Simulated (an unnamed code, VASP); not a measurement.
# Cross-check of Fe between VASP and the unnamed code

Aim: how closely do two programs agree when they are given the same cell, functional and k mesh?

Calculated with the unnamed code; plane waves, with VASP 6.6.1 beside it; single point at PBE.

The database entry behind the starting cell differs from later determinations by our own check (an axis about 0.7 % long against later determinations), so it need not match the best structure at ambient conditions.

**1. Starting point**

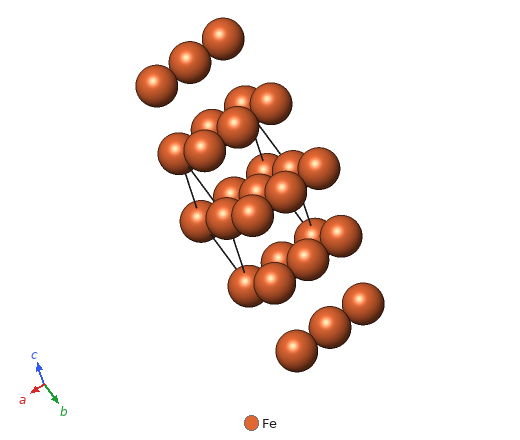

The starting structure, seen slightly off an axis (iron orange). 1×2×2 cells are drawn. Some periodic images of atoms are drawn too.

**2. The unnamed code: single point, PBE**

The unnamed code runs on its default PAW (the set named soft_2) files.

With cell and atoms fixed, the geometry can't cause a difference; cores, projectors, grids and the points listed under the comparison can.

Contents of input.yaml:

```yaml
crystal:
  lattice:
    - [-2.886, 2.886, 2.886]
    - [0.0, 0.0, 2.886]
    - [0.0, 2.886, 0.0]
  atoms:
    - { symbol: Fe, position: [0.0, 0.0, 0.0], spin: 2.8 }
    - { symbol: Fe, position: [0.5, 0.0, 0.0], spin: -2.8 }
hamiltonian:
  xc: pbe
  pseudopotentials: { kind: paw }
magnetization:
  spin_polarized: true
kpoints:
  mp_grid: { grid: [11, 22, 22] }
scf:
  occupations: { method: fermi_dirac, width: 0.15 }
  n_extra_bands: 4
output:
  forces: true
  stress: true
  eigenvalues: true
```

Run with:

```console
$ dft run input.yaml --threads 2 --pin off --max-ram 4608MiB --backend cpu --events-out ev --progress --plain --runs-dir out
```

Numbers of over 12 decimals in the logs are rounded to 6 here.

The program printed:

```text
scf.n_extra_bands = 4 over 16 filled bands (N_el = 32.0): the run solves 20 bands
Engine: dft, aarch64-unknown-linux-gnu
Pseudopotentials: kind: paw
Pseudopotential: Fe, paw, valence charge 16, recommended cutoff 420 eV (normal), Fe.paw
Functional definition: PBE
  parameter kappa = 0.804
  parameter beta = 0.066725
  exchange = pbe_x(kappa = kappa, mu = beta*pi^2/3)
  correlation = pbe_c(beta = beta)
Crystal: 2 atoms, lattice volume = 24.037 Å³
Basis set: ecut = 420 eV, 461 PW (Γ), exchange–correlation on 72×40×40 points (8 copies of the dense FFT grid, shifted against one another)
Bands: 20, of which v1, the nominal top of the filled ones, is band 16 counted from 1 (15 counted from 0)
Symmetry: 48 space group operations
Space group: Pm-3m (ITA 221), of the structure as read, at distance tolerance 2.9e-5 Å
Magnetic group: BNS 221.97 (UNI 1599), of the structure as read, at distance tolerance 2.9e-5 Å
k-points: 182 of 5324
Non-local potential: Fe, projectors of the file, l = 0: 3, l = 1: 2, l = 2: 3, l = 3: 1
PAW form: soft (Blöchl's): semilocal exchange-correlation on the pseudo side does not see the compensation charge
PAW one-centre angular grid: Fe, 590 points (default); XC on 64 Gauss nodes
Initial density: superposition of atomic densities (chi_scale 0.1, normalization cell)
Starting moments: Σ|m| = 5.6 μB on 2 of 2 sites
Starting magnetic order: antiferromagnet; a translation exchanges its spin sublattices: spin-degenerate at every k-point
Initial wavefunctions: pseudopotential atomic-orbital guess
Functional: x = pbe(κ = 0.804, μ = 0.219515), c = pbe(β = 0.066725)
SCF iter   1: F=—  HF=-8960.278054 eV  |F-HF|=—  |Δ(HF+E_count)|=         —  Δρ=8.40e-2 (↑8.40e-2 ↓8.40e-2)  dr2=1.68e0  dr2_m=9.81e-1  M=0.000 μB ∫|m|=4.108 μB  β_m=0.30  ethr=3.10e-3  ⟨swp⟩=3.8  Hψ=13178  notcnv=0
Mixer restart at iter 1: flushing history
preconditioner: auto → none  [metal: Δε(μ)=0.007 eV  Ē_g=4.282 eV  σ=0.150 eV  W_gap=0.01  n_scr=6 (ndim 8)  ℏωp=30.3 eV  f_vac=0.000  D(μ)=5.19/eV (n_scr^D=92)  sad-step TF]
SCF iter   2: F=—  HF=-8959.549408 eV  |F-HF|=—  |Δ(HF+E_count)|=   7.29e-1  Δρ=3.78e-2 (↑3.78e-2 ↓3.78e-2)  dr2=2.42e-1  dr2_m=2.44e-1  M=0.000 μB ∫|m|=4.314 μB  β_m=0.41  ethr=3.10e-3  ⟨swp⟩=2.9  Hψ=7076  notcnv=0
SCF iter   3: F=—  HF=-8959.888726 eV  |F-HF|=—  |Δ(HF+E_count)|=   3.39e-1  Δρ=2.05e-2 (↑2.05e-2 ↓2.05e-2)  dr2=7.56e-3  dr2_m=9.05e-2  M=0.000 μB ∫|m|=4.224 μB  β_m=0.64  ethr=7.55e-4  ⟨swp⟩=1.8  Hψ=4094  notcnv=0
SCF iter   4: F=—  HF=-8960.197083 eV  |F-HF|=—  |Δ(HF+E_count)|=   3.08e-1  Δρ=1.71e-2 (↑1.71e-2 ↓1.71e-2)  dr2=1.12e-2  dr2_m=5.90e-2  M=0.000 μB ∫|m|=3.903 μB  β_m=0.82  ethr=2.36e-5  ⟨swp⟩=2.6  Hψ=7722  notcnv=0
SCF iter   5: F=—  HF=-8960.189541 eV  |F-HF|=—  |Δ(HF+E_count)|=   7.54e-3  Δρ=4.60e-3 (↑4.60e-3 ↓4.60e-3)  dr2=1.41e-3  dr2_m=4.22e-3  M=0.000 μB ∫|m|=3.735 μB  β_m=0.91  ethr=2.36e-5  ⟨swp⟩=2.0  Hψ=8052  notcnv=0
SCF iter   6: F=—  HF=-8960.190387 eV  |F-HF|=—  |Δ(HF+E_count)|=   8.46e-4  Δρ=2.23e-3 (↑2.23e-3 ↓2.23e-3)  dr2=3.46e-3  dr2_m=2.92e-6  M=0.000 μB ∫|m|=3.667 μB  β_m=0.95  ethr=4.41e-6  ⟨swp⟩=2.0  Hψ=5251  notcnv=0
SCF iter   7: F=—  HF=-8960.191725 eV  |F-HF|=—  |Δ(HF+E_count)|=   1.34e-3  Δρ=6.47e-4 (↑6.47e-4 ↓6.47e-4)  dr2=2.18e-4  dr2_m=1.25e-5  M=0.000 μB ∫|m|=3.721 μB  β_m=0.91  ethr=4.41e-6  ⟨swp⟩=2.0  Hψ=6409  notcnv=0
SCF iter   8: F=—  HF=-8960.191677 eV  |F-HF|=—  |Δ(HF+E_count)|=   4.78e-5  Δρ=6.41e-5 (↑6.41e-5 ↓6.41e-5)  dr2=1.76e-6  dr2_m=3.96e-7  M=0.000 μB ∫|m|=3.708 μB  β_m=0.96  ethr=6.83e-7  ⟨swp⟩=2.1  Hψ=5126  notcnv=0
SCF iter   9: F=—  HF=-8960.191679 eV  |F-HF|=—  |Δ(HF+E_count)|=   2.19e-6  Δρ=2.48e-5 (↑2.48e-5 ↓2.48e-5)  dr2=2.62e-7  dr2_m=4.36e-8  M=0.000 μB ∫|m|=3.708 μB  β_m=0.98  ethr=5.50e-9  ⟨swp⟩=2.0  Hψ=5481  notcnv=0
[...]
SCF 1 converged in 11 iterations: F = -8960.191680 eV  dr2 = 8.23e-11
  greatest PAW one-centre occupation: 1.001 electrons in one spin orbital (limit 2), on the Fe atom at site 1 (counted from 0), in its partial waves of l = 1
Initial density: read from a saved state, or passed on in memory by an earlier SCF of this step, an earlier step, the calling program or the single point that the run made first
Starting moments: Σ|m| = 5.6 μB on 2 of 2 sites; this step starts from the density that it was given
Initial wavefunctions: those read from a saved state, or passed on in memory by an earlier step or the calling program
the translation (0.5, 0, 0) carries every atom to within crystal.symmetry.tolerance of an atom of its element with the starting moment reversed, but both spin channels are solved: the run starts from a saved state that isn't shown to keep it, or this solve from the single point that its walk made first
[...]
preconditioner: auto → none  [metal: Δε(μ)=0.007 eV  Ē_g=3.965 eV  σ=0.150 eV  W_gap=0.01  n_scr=6 (ndim 8)  ℏωp=30.3 eV  f_vac=0.000  D(μ)=5.32/eV (n_scr^D=92)]
[...]
SCF 2 converged in 7 iterations: F = -8961.002547 eV  dr2 = 3.90e-9
  greatest PAW one-centre occupation: 1.001 electrons in one spin orbital (limit 2), on the Fe atom at site 0 (counted from 0), in its partial waves of l = 1
the translation (0.5, 0, 0) carries every atom to within crystal.symmetry.tolerance of an atom of its element with the starting moment reversed, but both spin channels are solved: the run starts from a saved state that isn't shown to keep it, or this solve from the single point that its walk made first
[...]
SCF iter   2: F=—  HF=-8960.191718 eV  |F-HF|=—  |Δ(HF+E_count)|=   3.84e-5  Δρ=9.97e-4 (↑9.97e-4 ↓9.93e-4)  dr2=6.70e-4  dr2_m=7.48e-5  M=0.034 μB ∫|m|=3.708 μB  ethr=3.13e-6  ⟨swp⟩=1.0  Hψ=27395  notcnv=0
SCF iter   3: F=—  HF=-8961.003572 eV  |F-HF|=—  |Δ(HF+E_count)|=   8.12e-1  Δρ=6.66e-3 (↑2.05e-3 ↓6.66e-3)  dr2=3.95e-3  dr2_m=2.96e-3  M=4.495 μB ∫|m|=4.737 μB  ethr=2.79e-6  ⟨swp⟩=1.0  Hψ=30351  notcnv=0
SCF iter   4: F=—  HF=-8961.003216 eV  |F-HF|=—  |Δ(HF+E_count)|=   3.56e-4  Δρ=5.31e-3 (↑2.53e-3 ↓5.31e-3)  dr2=1.51e-2  dr2_m=4.76e-4  M=4.536 μB ∫|m|=4.793 μB  ethr=3.13e-6  ⟨swp⟩=1.0  Hψ=25994  notcnv=0
this SCF's setup event announced max_iter 4: a cap that the engine derives, which gives way to 182 iterations because this look along open shells stands lower than the state that it set out from. From here on the SCF can send more iterations than it announced.
SCF iter   5: F=—  HF=-8961.002584 eV  |F-HF|=—  |Δ(HF+E_count)|=   6.31e-4  Δρ=1.41e-3 (↑3.60e-4 ↓1.41e-3)  dr2=8.41e-4  dr2_m=6.30e-5  M=4.543 μB ∫|m|=4.803 μB  ethr=3.13e-6  ⟨swp⟩=1.0  Hψ=16039  notcnv=0
SCF iter   6: F=—  HF=-8961.002547 eV  |F-HF|=—  |Δ(HF+E_count)|=   3.72e-5  Δρ=6.63e-5 (↑6.63e-5 ↓5.09e-5)  dr2=8.96e-7  dr2_m=4.45e-7  M=4.544 μB ∫|m|=4.804 μB  ethr=3.13e-6  ⟨swp⟩=1.0  Hψ=16016  notcnv=0
SCF iter   7: F=-8961.002547 eV  HF=-8961.002547 eV  |F-HF|=1.34e-8  |Δ(HF+E_count)|=   2.80e-8  Δρ=7.39e-6 (↑7.39e-6 ↓4.51e-6)  dr2=1.18e-8  dr2_m=3.51e-9  M=4.544 μB ∫|m|=4.804 μB  ethr=3.13e-10  ⟨swp⟩=2.0  Hψ=19047  notcnv=0
SCF iter   8: F=-8961.002547 eV  HF=-8961.002547 eV  |F-HF|=1.37e-8  |Δ(HF+E_count)|=  8.73e-11  Δρ=7.51e-6 (↑7.51e-6 ↓4.51e-6)  dr2=1.20e-8  dr2_m=3.57e-9  M=4.544 μB ∫|m|=4.804 μB  ethr=3.68e-11  ⟨swp⟩=1.0  Hψ=23815  notcnv=0
SCF 3 converged in 8 iterations: F = -8961.002547 eV  dr2 = 1.20e-8
the translation (0.5, 0, 0) carries every atom to within crystal.symmetry.tolerance of an atom of its element with the starting moment reversed, but both spin channels are solved: the run starts from a saved state that isn't shown to keep it, or this solve from the single point that its walk made first
iter 1 solved again at ethr=3.75e-11 eV; its pass at ethr=3.10e-3 eV (dr2=1.20e-8 eV) is discarded
SCF iter   1: F=—  HF=-8961.002547 eV  |F-HF|=—  |Δ(HF+E_count)|=         —  Δρ=7.51e-6 (↑7.51e-6 ↓4.51e-6)  dr2=1.21e-8  dr2_m=3.58e-9  M=4.544 μB ∫|m|=4.804 μB  β_m=0.30  ethr=3.75e-11  ⟨swp⟩=1.0  Hψ=28842  notcnv=0
preconditioner: auto → none  [metal: Δε(μ)=0.002 eV  Ē_g=4.436 eV  σ=0.150 eV  W_gap=0.00  n_scr=6 (ndim 8)  ℏωp=30.3 eV  f_vac=0.000  D(μ)=1.98/eV (n_scr^D=26)]
SCF iter   2: F=-8961.002547 eV  HF=-8961.002547 eV  |F-HF|=1.69e-8  |Δ(HF+E_count)|=   1.84e-9  Δρ=9.20e-6 (↑2.80e-6 ↓9.20e-6)  dr2=1.94e-8  dr2_m=6.16e-9  M=4.544 μB ∫|m|=4.804 μB  ethr=3.75e-11  ⟨swp⟩=3.2  Hψ=20677  notcnv=0
SCF 4 converged in 2 iterations: F = -8961.002547 eV  dr2 = 1.94e-8
WARN: the starting moments were not kept: 1 of 2 ended reversed and 1 kept their direction, counting a site from 0.1 of the cell's largest site moment. The largest reversed, site 1 (counted from 0, in the order of the report's site_moments_mub), started with -2.8 μB and closes at +2.3e0 μB in its sphere. The starting moments cancel, and the net magnetisation is 4.6e0 μB in size, over 0.1 of its absolute magnetisation [...]
SCF converged after 2 iterations
Magnetization: 4.5440 μB (18.2720 up, 13.7280 down)
Absolute magnetization: 4.8043 μB (∫|ρ↑−ρ↓|, with the PAW one-centre terms)
Spin contamination: 0.0868 ħ² per cell (⟨S²⟩ above its minimum at these occupations)
Per-site moments (μB) at R_I (Å): [(2.327487, 1.030982), (2.327519, 1.030982)]
Free energy (F): -8961.002547 eV
Harris-Foulkes:  -8961.002547 eV  (|F-HF|=1.69e-8)
Internal energy: -8960.851270 eV  (E = F + TS)
E sigma→0 (E₀):  -8960.926909 eV
Entropy (-TS):   -0.151277 eV (-75.639 meV/atom)
Fermi energy:    17.313327 eV
--- Per-component energies (eV) ---
  E_band       = -459.473458
  E_kinetic    = 697.646677
  E_local      = -4266.657991  (includes V_loc(G=0)·N_el)
  E_nonlocal   = 438.579151
  E_hartree    = 1785.829613
  E_xc         = -234.561858
  E_vxc        = -301.954835  (∫ρ·V_xc dr)
  E_paw        = -2733.268717  (= ΣΔE_a)
  E_vpaw       = -598.750997  (= ΣTr[D̂ρ^β])
  E_aug_tail   = 0.001780  (compensation charges beyond the density's cutoff)
  E_ewald      = -4648.419924
  E_smearing   = -0.151277  (= −TS)
  E_closure    = 0.000000  (closes the sum)
  Σ components = -8961.002547   (vs F -8961.002547, Δ=0.00e0)
--- Forces (eV/Å), atoms counted from 1 ---
  atom   1  Fe     0.00000000    -0.00000000     0.00000000
  atom   2  Fe    -0.00000000    -0.00000000     0.00000000
  max |Σ_I F_I| component: 3.00e-29 eV/Å
--- Stress (GPa, compression-positive) ---
       -8.722980       0.000000      -0.000000
       -0.000000      -8.722980       0.000000
       -0.000000       0.000000      -8.722980
  P = ⅓ Tr σ = -8.7230 GPa (-87.230 kbar)
--- Band table (eV; the first three rows and the last of 364) ---
  k-point 0 ↑: bands = [... 12 lower, 15.0763, 15.0763, 16.1983, 16.1983, 17.3222, 17.3222, 17.3222, 26.7172]
  k-point 1 ↑: bands = [... 12 lower, 15.0751, 15.1191, 16.1761, 16.1999, 17.2263, 17.2539, 17.3272, 26.4101]
  k-point 2 ↑: bands = [... 12 lower, 15.0667, 15.2453, 16.1198, 16.2052, 16.9597, 17.0578, 17.3418, 25.6573]
  k-point 181 ↓: bands = [... 12 lower, 15.7362, 15.7362, 19.3004, 19.3004, 19.3104, 19.3104, 25.6032, 25.6032]
```

It took 3.2 min on 2 threads of Arm Neoverse N1, shared host; peak memory 0.8 GiB; 6.3 min of CPU time.

The run ends at a pressure of -8.72 GPa.

**3. VASP: single point, PBE**

The same cell, functional, mesh and smearing now go to VASP, with its own data sets and cutoff.

Lines of VASP's logs that name or quote its potential files are left out.

Contents of INCAR:

```
SYSTEM = Fe
PREC = Accurate
ENCUT = 350
EDIFF = 1E-06
NELM = 150
ISMEAR = -1
SIGMA = 0.15
LREAL = .FALSE.
ALGO = Normal
GGA = PE
ISPIN = 2
MAGMOM = 2.8 -2.8
LMAXMIX = 4
LORBIT = 11
LWAVE = .FALSE.
LCHARG = .TRUE.
KPAR = 4
AMIX = 0.2
BMIX = 1E-04
AMIX_MAG = 0.8
BMIX_MAG = 1E-04
```

Contents of POSCAR:

```
Fe
1.0
   -2.8860000000      2.8860000000      2.8860000000
    0.0000000000      0.0000000000      2.8860000000
    0.0000000000      2.8860000000      0.0000000000
Fe
2
Direct
    0.0000000000      0.0000000000      0.0000000000
    0.5000000000      0.0000000000      0.0000000000
```

Contents of KPOINTS:

```
Automatic mesh
0
Gamma
11 22 22
0 0 0
```

The projector-augmented-wave data sets are Fe (PBE family, release 64).

Run with:

```console
$ mpirun -np 4 vasp_std
```

The program printed:

```text
[banner, memory and clock lines left out]
running    4 mpi-ranks, on    1 nodes
 distrk:  each k-point on    1 cores,    4 groups
 distr:  one band on    1 cores,    1 groups

 POSCAR found type information on POSCAR Fe
 POSCAR found :  1 types and       2 ions
 LDA part: xc-table for (Slater+PW92), standard interpolation
 POSCAR, INCAR and KPOINTS ok, starting setup
 FFT: planning ... GRIDC
 FFT: planning ... GRID_SOFT
 FFT: planning ... GRID
 WAVECAR not read
 entering main loop
       N       E                     dE             d eps       ncg     rms          rms(c)
DAV:   1     0.714994723552E+02    0.71499E+02   -0.58693E+03  8864   0.126E+03
DAV:   2    -0.153751416997E+02   -0.86875E+02   -0.81005E+02  8836   0.277E+02
DAV:   3    -0.183494145923E+02   -0.29743E+01   -0.26011E+01  9912   0.638E+01
DAV:   4    -0.184248143704E+02   -0.75400E-01   -0.71506E-01  9116   0.909E+00
DAV:   5    -0.184257296892E+02   -0.91532E-03   -0.91129E-03  9504   0.825E-01    0.153E+01
DAV:   6    -0.160143442491E+02    0.24114E+01   -0.64362E+00  9032   0.476E+01    0.662E+00
DAV:   7    -0.157481409176E+02    0.26620E+00   -0.16043E+00  8948   0.225E+01    0.362E+00
DAV:   8    -0.157300937362E+02    0.18047E-01   -0.26444E-02  8792   0.313E+00    0.264E+00
DAV:   9    -0.157139193534E+02    0.16174E-01   -0.27687E-03 11164   0.701E-01    0.122E+00
DAV:  10    -0.157076640385E+02    0.62553E-02   -0.14098E-02  8744   0.232E+00    0.109E-01
DAV:  11    -0.157076184083E+02    0.45630E-04   -0.12888E-04  8800   0.186E-01    0.480E-02
DAV:  12    -0.157076084380E+02    0.99703E-05   -0.48893E-05  8988   0.141E-01    0.145E-02
DAV:  13    -0.157076165206E+02   -0.80826E-05   -0.10749E-05  9544   0.596E-02    0.402E-03
DAV:  14    -0.157076190866E+02   -0.25660E-05   -0.72150E-07  4376   0.164E-02    0.140E-03
DAV:  15    -0.157076178603E+02    0.12263E-05   -0.20890E-07  4392   0.555E-03    0.948E-04
DAV:  16    -0.157076170833E+02    0.77707E-06   -0.34369E-08  4376   0.289E-03
   1 F= -.15707617E+02 E0= -.15510219E+02  d E =-.394797E+00  mag=     0.0000
```

[end of part 1 of 2]

[Lines on the potential files, build, host, timing and source positions are cut from VASP's logs without a mark.]

[Logs are printed without paths, hosts, clocks, repeated set-up lines and the standing remarks that a program may print on its own settings, such as how far it seeks lower states.]

[Hosts, paths, dates, database ids (printed as entryN), source tags and the programs' standing remarks are cut or masked in the printed files.]
